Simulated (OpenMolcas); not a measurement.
# Multiconfigurational calculation, with input and output: Cr³⁺

- system: Cr³⁺, among 4 point charges of −1.5 e at 1.83 Å, square (D4h), whose field is part of the energies.
- method: state-averaged CASSCF, active space 3 electrons in the shell 3d, basis ANO-RCC-VDZP, DKH2 scalar Hamiltonian, spin-orbit coupling by RASSI with atomic mean-field integrals (OpenMolcas)

Input:
```
&GATEWAY
Coord
1

Cr 0.0 0.0 0.0
Basis=ANO-RCC-VDZP
Group=XYZ
NoMove
AngMom=0.0 0.0 0.0
AMFI
XField
2 Angstrom 0
1.830000 0.000000 0.000000 -1.500000
0.000000 1.830000 0.000000 -1.500000
&SEWARD
&RASSCF
FileOrb=start.orb
Symmetry=1
Spin=4
nActEl=3 0 0
Inactive=3 6
Ras2=5 0
CIRoot=10 10 1
SDav=10
CIMx=300
Iter=120 100
PrWF=0.3
OrbListing=Nothing
MaxOrb=0
>>> COPY $Project.JobIph JOB001
&RASSCF
FileOrb=start.orb
Symmetry=1
Spin=2
nActEl=3 0 0
Inactive=3 6
Ras2=5 0
CIRoot=40 40 1
SDav=40
CIMx=300
Iter=120 100
PrWF=0.3
OrbListing=Nothing
MaxOrb=0
>>> COPY $Project.JobIph JOB002
&RASSI
NrOfJobIphs=2 10 40
1 2 3 4 5 6 7 8 9 10
1 2 3 4 5 6 7 8 9 10 11 12 13 14 15 16 17 18 19 20 21 22 23 24 25 26 27
28 29 30 31 32 33 34 35 36 37 38 39 40
IphNames
JOB001
JOB002
EJob
SpinOrbit
DIPRint=1.0
SOCoupling=1000.0
Subsets=2
Property=9
'ANGMOM' 1 'ANGMOM' 2 'ANGMOM' 3 'MLTPL  1' 1 'MLTPL  1' 2 'MLTPL  1' 3
'AMFI' 1 'AMFI' 2 'AMFI' 3
SOProperty=3
'ANGMOM' 1 'ANGMOM' 2 'ANGMOM' 3
```

The file start.orb holds starting orbitals from an earlier step. A driver script formed the levels outside the program, from RASSI's spin-orbit matrix and the active-space energies, averaged over the components of each term or state.

Hardware: 1 thread of Arm Neoverse V2, 24 GiB of memory available, shared host.

Command:
```bash
OMP_NUM_THREADS=1 MOLCAS_MEM=1689 MOLCAS_PROJECT=a pymolcas a.inp > a.log  # once for each step of the input, in one work folder
```

Log (extracts):
```
--- SEWARD ---
Basis set label: CR.ANO-RCC...5S4P2D1F.

      Electronic valence basis set:
      ------------------
      Associated Effective Charge  24.000000 au
      Associated Actual Charge     24.000000 au
      Nuclear Model: Point charge

      Shell  nPrim  nBasis  Cartesian Spherical Contaminant
         s      21       5        X
         p      15       4        X
         d      10       2                 X
         f       6       1                 X
                  Relativistic Douglas-Kroll-Hess integrals:
                    - DKH order of Hamiltonian: 2
                    - DKH order of Properties : 0
                  Atomic mean-field integrals
--- RASSCF ---
Wave function specifications:
      -----------------------------

      Number of closed shell electrons          18
      Number of electrons in active shells       3
      Max number of holes in RAS1 space          0
      Max nr of electrons in RAS3 space          0
      Number of inactive orbitals                9
      Number of active orbitals                  5
      Number of secondary orbitals              20
      Spin quantum number                      1.5
      State symmetry                             1
Orbital specifications:
      -----------------------

      Symmetry species                           1   2
                                                ag  au
      Frozen orbitals                            0   0
      Inactive orbitals                          3   6
      Active orbitals                            5   0
      RAS1 orbitals                              0   0
      RAS2 orbitals                              5   0
      RAS3 orbitals                              0   0
      Secondary orbitals                         7  13
      Deleted orbitals                           0   0
      Number of basis functions                 15  19
      Number of CSFs                            10
      Number of root(s) required                10
      Iter CI   SX   CI       RASSCF       Energy    max ROT     max BLB   max BLB  Level Ln srch  Step   QN
          iter iter root      energy       change     param      element    value   shift minimum  type update
 Nr of preliminary CI iterations:   1
      Total energies have been shifted. Add                -1000.00 au
        1   1    7    0   -52.70283980    0.00E+00  -2.40E-01*   4  10 2 -3.99E-01*  0.11   0.00    SX    NO
        2   1    7    0   -52.93266046   -2.30E-01* -6.15E-02    6  12 2  2.13E-01*  0.37   0.00    SX    NO
        3   1    7    0   -52.95178711   -1.91E-02* -2.22E-02    4  10 2 -4.25E-02*  0.27   0.00    SX    NO
        4   1    7    0   -52.95359327   -1.81E-03* -8.89E-03    6  12 2  2.22E-02*  0.30   0.00    SX    NO
        5   1    6    0   -52.95385414   -2.61E-04*  2.14E-03    4  10 2 -7.14E-03*  0.29   0.73    QN   YES
        6   1    5    0   -52.95389568   -4.15E-05* -2.60E-04    6   9 2 -2.22E-04*  0.29   1.02    QN   YES
        7   1    5    0   -52.95389582   -1.45E-07* -9.89E-05    6   9 2 -7.03E-05   0.29   1.31    QN   YES
        8   1    3    0   -52.95389583   -1.02E-08* -3.39E-06    4  10 2 -3.81E-06   0.29   1.01    QN   YES
        9   1    3    0   -52.95389583   -2.46E-11   8.35E-07    5  11 2 -1.05E-06   0.29   1.40    QN   YES
      Convergence after  9 iterations
       10   1    3    0   -52.95389583   -3.41E-12   8.35E-07    6   9 2  7.21E-08   0.29   1.40    QN   YES
      Natural orbitals and occupation numbers for root  1
      sym 1:   0.864107   0.135893   1.000000   0.864107   0.135893
      Natural orbitals and occupation numbers for root  2
      sym 1:   0.864107   0.864107   1.000000   0.135893   0.135893
      Natural orbitals and occupation numbers for root  3
      sym 1:   0.184897   0.815103   1.000000   0.815103   0.184897
::    RASSCF root number  1 Total energy:  -1052.99758628
::    RASSCF root number  2 Total energy:  -1052.99758628
::    RASSCF root number  3 Total energy:  -1052.99274148
::    RASSCF root number  4 Total energy:  -1052.99182118
::    RASSCF root number  5 Total energy:  -1052.97149301
::    RASSCF root number  6 Total energy:  -1052.97149301
::    RASSCF root number  7 Total energy:  -1052.96925458
::    RASSCF root number  8 Total energy:  -1052.91092878
::    RASSCF root number  9 Total energy:  -1052.86802687
::    RASSCF root number 10 Total energy:  -1052.86802687
--- RASSCF ---
Wave function specifications:
      -----------------------------

      Number of closed shell electrons          18
      Number of electrons in active shells       3
      Max number of holes in RAS1 space          0
      Max nr of electrons in RAS3 space          0
      Number of inactive orbitals                9
      Number of active orbitals                  5
      Number of secondary orbitals              20
      Spin quantum number                      0.5
      State symmetry                             1
Orbital specifications:
      -----------------------

      Symmetry species                           1   2
                                                ag  au
      Frozen orbitals                            0   0
      Inactive orbitals                          3   6
      Active orbitals                            5   0
      RAS1 orbitals                              0   0
      RAS2 orbitals                              5   0
      RAS3 orbitals                              0   0
      Secondary orbitals                         7  13
      Deleted orbitals                           0   0
      Number of basis functions                 15  19
      Number of CSFs                            40
      Number of root(s) required                40
      Iter CI   SX   CI       RASSCF       Energy    max ROT     max BLB   max BLB  Level Ln srch  Step   QN
          iter iter root      energy       change     param      element    value   shift minimum  type update
 Nr of preliminary CI iterations:   1
      Total energies have been shifted. Add                -1000.00 au
        1   1    6    0   -52.83946054    0.00E+00  -1.69E-02    8  15 1 -1.41E-02*  0.27   0.00    SX    NO
        2   1    6    0   -52.84050757   -1.05E-03*  2.62E-03    4  12 2 -1.52E-02*  0.25   0.00    SX    NO
        3   1    6    0   -52.84060578   -9.82E-05*  2.06E-03    4  12 2  3.08E-03*  0.26   0.00    SX    NO
        4   1    6    0   -52.84061914   -1.34E-05* -6.43E-04    4  12 2 -1.98E-03*  0.25   0.00    SX    NO
        5   1    5    0   -52.84062124   -2.10E-06*  2.22E-04    4  12 2  6.73E-04*  0.25   0.71    QN   YES
        6   1    4    0   -52.84062167   -4.28E-07* -1.33E-05    3  10 1 -2.31E-05   0.25   1.01    QN   YES
        7   1    3    0   -52.84062167   -1.12E-09  -3.73E-06    3  10 1 -6.42E-06   0.25   1.28    QN   YES
      Convergence after  7 iterations
        8   1    3    0   -52.84062167   -5.89E-11  -3.73E-06    3  10 1  7.91E-08   0.25   1.28    QN   YES
      Natural orbitals and occupation numbers for root  1
      sym 1:   0.126203   0.500312   1.324920   0.949275   0.099290
      Natural orbitals and occupation numbers for root  2
      sym 1:   0.949275   0.500312   0.126203   1.324920   0.099290
      Natural orbitals and occupation numbers for root  3
      sym 1:   0.116284   0.958684   0.912725   0.958684   0.053623
::    RASSCF root number  1 Total energy:  -1052.92188632
::    RASSCF root number  2 Total energy:  -1052.92188632
::    RASSCF root number  3 Total energy:  -1052.92051523
::    RASSCF root number  4 Total energy:  -1052.92004996
::    RASSCF root number  5 Total energy:  -1052.91919192
::    RASSCF root number  6 Total energy:  -1052.91583125
::    RASSCF root number  7 Total energy:  -1052.91583125
::    RASSCF root number  8 Total energy:  -1052.91143596
::    RASSCF root number  9 Total energy:  -1052.91009932
::    RASSCF root number 10 Total energy:  -1052.90521793
::    RASSCF root number 11 Total energy:  -1052.90521793
::    RASSCF root number 12 Total energy:  -1052.90289346
::    RASSCF root number 13 Total energy:  -1052.89848791
::    RASSCF root number 14 Total energy:  -1052.89848791
::    RASSCF root number 15 Total energy:  -1052.89760255
::    RASSCF root number 16 Total energy:  -1052.89633768
::    RASSCF root number 17 Total energy:  -1052.88428364
::    RASSCF root number 18 Total energy:  -1052.87109307
::    RASSCF root number 19 Total energy:  -1052.87076744
::    RASSCF root number 20 Total energy:  -1052.87076744
::    RASSCF root number 21 Total energy:  -1052.86282493
::    RASSCF root number 22 Total energy:  -1052.85666567
::    RASSCF root number 23 Total energy:  -1052.85351386
::    RASSCF root number 24 Total energy:  -1052.85351386
::    RASSCF root number 25 Total energy:  -1052.84136996
::    RASSCF root number 26 Total energy:  -1052.82784295
::    RASSCF root number 27 Total energy:  -1052.82291697
::    RASSCF root number 28 Total energy:  -1052.82291697
::    RASSCF root number 29 Total energy:  -1052.80095427
::    RASSCF root number 30 Total energy:  -1052.78996809
--- RASSI ---
SPIN-FREE ENERGIES:
  (Shifted by EMIN (a.u.) =      -1052.9975862756)

 SF State       Relative EMIN(au)   Rel lowest level(eV)    D:o, cm**(-1)      L_eff

     1             0.0000000000        0.0000000000              0.0000         3.0
     2             0.0000000000        0.0000000000              0.0000         3.0
     3             0.0048447967        0.1318336334           1063.3100         2.4
     4             0.0057650954        0.1568762377           1265.2922         3.0
     5             0.0260932636        0.7100338738           5726.8094         2.9
     6             0.0260932636        0.7100338738           5726.8094         2.9
     7             0.0283316971        0.7709447520           6218.0888         3.0
    11             0.0756999590        2.0599008235          16614.2206         4.0
    12             0.0756999590        2.0599008235          16614.2206         4.0
    13             0.0770710497        2.0972101015          16915.1402         4.7
    14             0.0775363127        2.1098705524          17017.2536         4.1
    15             0.0783943514        2.1332189767          17205.5714         3.9
    16             0.0817550248        2.2246675578          17943.1539         4.4
    17             0.0817550248        2.2246675578          17943.1539         4.4
    18             0.0861503130        2.3442694427          18907.8082         3.9
     8             0.0866574976        2.3580706372          19019.1223         1.9
    19             0.0874869563        2.3806413599          19201.1675         3.7
    20             0.0923683443        2.5134706929          20272.5083         4.0
    21             0.0923683443        2.5134706929          20272.5083         4.0
    22             0.0946928107        2.5767226472          20782.6697         4.1
    23             0.0990983629        2.6966038283          21749.5767         2.3
    24             0.0990983629        2.6966038283          21749.5767         2.3
    25             0.0999837211        2.7206956539          21943.8903         4.0
    26             0.1012485914        2.7551145269          22221.4973         4.0
    27             0.1133026380        3.0831218457          24867.0547         3.4
    28             0.1264932101        3.4420555967          27762.0507         3.5
    29             0.1268188339        3.4509162719          27833.5168         4.4
    30             0.1268188339        3.4509162719          27833.5168         4.4
    10             0.1295594106        3.5254911631          28435.0039         1.3
     9             0.1295594106        3.5254911631          28435.0039         1.3
    31             0.1347613497        3.6670431373          29576.6975         1.9
    32             0.1409206085        3.8346451069          30928.4986         3.8
    33             0.1440724197        3.9204102585          31620.2412         3.0
    34             0.1440724197        3.9204102585          31620.2412         3.0
    35             0.1562163148        4.2508624795          34285.5181         4.8
    36             0.1697433221        4.6189510992          37254.3530         3.6
    37             0.1746693055        4.7529939367          38335.4814         4.8
    38             0.1746693055        4.7529939367          38335.4814         4.8
    39             0.1966320042        5.3506294156          43155.7366         3.0
    40             0.2076181833        5.6495785783          45566.9243         3.0
Eigenvalues of complex Hamiltonian:
   -----------------------------------
  (Shifted by EMIN (a.u.) =      -1052.9975862756)

 SO State       Relative EMIN(au)   Rel lowest level(eV)    D:o, cm**(-1)     J-value

     1            -0.0017876081        0.0000000000              0.0000         1.6
     2            -0.0017876081        0.0000000000              0.0000         1.6
     3            -0.0007485245        0.0282749050            228.0525         2.0
     4            -0.0007485245        0.0282749050            228.0525         2.0
     5             0.0002465722        0.0553528675            446.4510         2.0
     6             0.0002465722        0.0553528675            446.4510         2.0
     7             0.0013855033        0.0863447612            696.4175         1.9
     8             0.0013855033        0.0863447612            696.4175         1.9
     9             0.0047764731        0.1786177483           1440.6493         2.6
    10             0.0047764731        0.1786177483           1440.6493         2.6
    11             0.0048465752        0.1805253245           1456.0349         3.0
    12             0.0048465752        0.1805253245           1456.0349         3.0
    13             0.0057781148        0.2058738098           1660.4843         2.8
    14             0.0057781148        0.2058738098           1660.4843         2.8
    15             0.0059694705        0.2110808611           1702.4820         3.2
    16             0.0059694705        0.2110808611           1702.4820         3.2
    17             0.0254058245        0.7399709972           5968.2686         2.0
    18             0.0254058245        0.7399709972           5968.2686         2.0
    19             0.0256834038        0.7475243150           6029.1902         2.6
    20             0.0256834038        0.7475243150           6029.1902         2.6
    21             0.0259209115        0.7539872304           6081.3171         2.8
    22             0.0259209115        0.7539872304           6081.3171         2.8
    23             0.0262885547        0.7639913109           6162.0055         2.9
    24             0.0262885547        0.7639913109           6162.0055         2.9
    25             0.0287318001        0.8304754037           6698.2359         3.1
    26             0.0287318001        0.8304754037           6698.2359         3.1
    27             0.0290986811        0.8404587466           6778.7569         3.7
    28             0.0290986811        0.8404587466           6778.7569         3.7
    29             0.0744759253        2.0752364634          16737.9109         3.9
    30             0.0744759253        2.0752364634          16737.9109         3.9
    31             0.0757575042        2.1101100017          17019.1849         3.4
    32             0.0757575042        2.1101100017          17019.1849         3.4
    33             0.0771880242        2.1490364347          17333.1478         4.2
    34             0.0771880242        2.1490364347          17333.1478         4.2
    35             0.0775653347        2.1593035775          17415.9579         4.0
    36             0.0775653347        2.1593035775          17415.9579         4.0
    37             0.0783084608        2.1795250686          17579.0552         4.5
    38             0.0783084608        2.1795250686          17579.0552         4.5
    39             0.0811481526        2.2567970183          18202.2955         4.2
    40             0.0811481526        2.2567970183          18202.2955         4.2
    41             0.0829256204        2.3051643818          18592.4046         4.3
Weights of the five most important spin-orbit-free states for each spin-orbit state.

 SO State  Total energy (au)           Spin-free states, spin, and weights
 -------------------------------------------------------------------------------------------------------
    1        -0.001788       1 1.5  0.4892    2 1.5  0.4892    4 1.5  0.0194    5 1.5  0.0007    6 1.5  0.0007
    2        -0.001788       2 1.5  0.4892    1 1.5  0.4892    4 1.5  0.0194    5 1.5  0.0007    6 1.5  0.0007
    3        -0.000749       2 1.5  0.4866    1 1.5  0.4866    4 1.5  0.0192    3 1.5  0.0071    7 1.5  0.0001
    4        -0.000749       2 1.5  0.4866    1 1.5  0.4866    4 1.5  0.0192    3 1.5  0.0071    7 1.5  0.0001
    5         0.000247       1 1.5  0.4768    2 1.5  0.4768    4 1.5  0.0276    3 1.5  0.0179    5 1.5  0.0003
    6         0.000247       1 1.5  0.4768    2 1.5  0.4768    4 1.5  0.0276    3 1.5  0.0179    6 1.5  0.0003
    7         0.001386       2 1.5  0.4883    1 1.5  0.4883    3 1.5  0.0202    5 1.5  0.0013    6 1.5  0.0013
    8         0.001386       1 1.5  0.4883    2 1.5  0.4883    3 1.5  0.0202    6 1.5  0.0013    5 1.5  0.0013
    9         0.004776       3 1.5  0.9891    1 1.5  0.0031    2 1.5  0.0031    4 1.5  0.0016    6 1.5  0.0012
   10         0.004776       3 1.5  0.9891    2 1.5  0.0031    1 1.5  0.0031    4 1.5  0.0016    5 1.5  0.0012
   11         0.004847       3 1.5  0.9534    1 1.5  0.0181    2 1.5  0.0181    4 1.5  0.0058    6 1.5  0.0020
   12         0.004847       3 1.5  0.9534    2 1.5  0.0181    1 1.5  0.0181    4 1.5  0.0058    5 1.5  0.0020
```

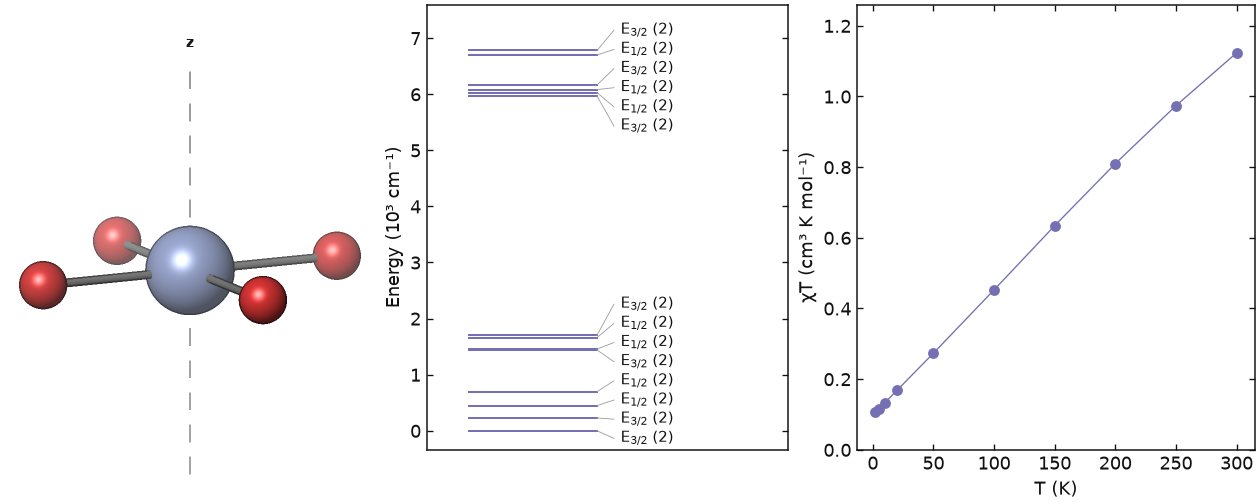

*Cr³⁺ (3d³) among 4 point charges of −1.5 e at 1.83 Å, arranged as: square (D4h), with its levels and susceptibility. Labels give the representation in O, Td, D4 or D3 as the site allows (double group for half-integer spin) where it could be assigned and, in brackets, the degeneracy; spin-free states, where drawn, share the zero of the spin-orbit levels. Powder susceptibility by Van Vleck's formula.*

The ground level is E₃/₂, a Kramers doublet, 100 % from states of spin multiplicity 4. Its principal g values are 0.86, 0.86 and 1.30. The next level lies at 228 cm⁻¹ (E₃/₂). χT is 0.106 cm³ K mol⁻¹ at 2 K and 1.12 at 300 K, an effective moment of 3.00 μB.

Summary:

- outcome: converged
- energy of the lowest spin-free term: −1052.99759 hartree
- energy of the lowest spin-orbit level: −1052.99937 hartree
- largest spread among components of a term: 0.0 cm⁻¹
- wall time: 8.9 s

Notes:

Without dynamic correlation the splittings between terms come out too large, often by 20 to 50 %. Caveats: point charges lack covalency, field too small at true ligand charges.
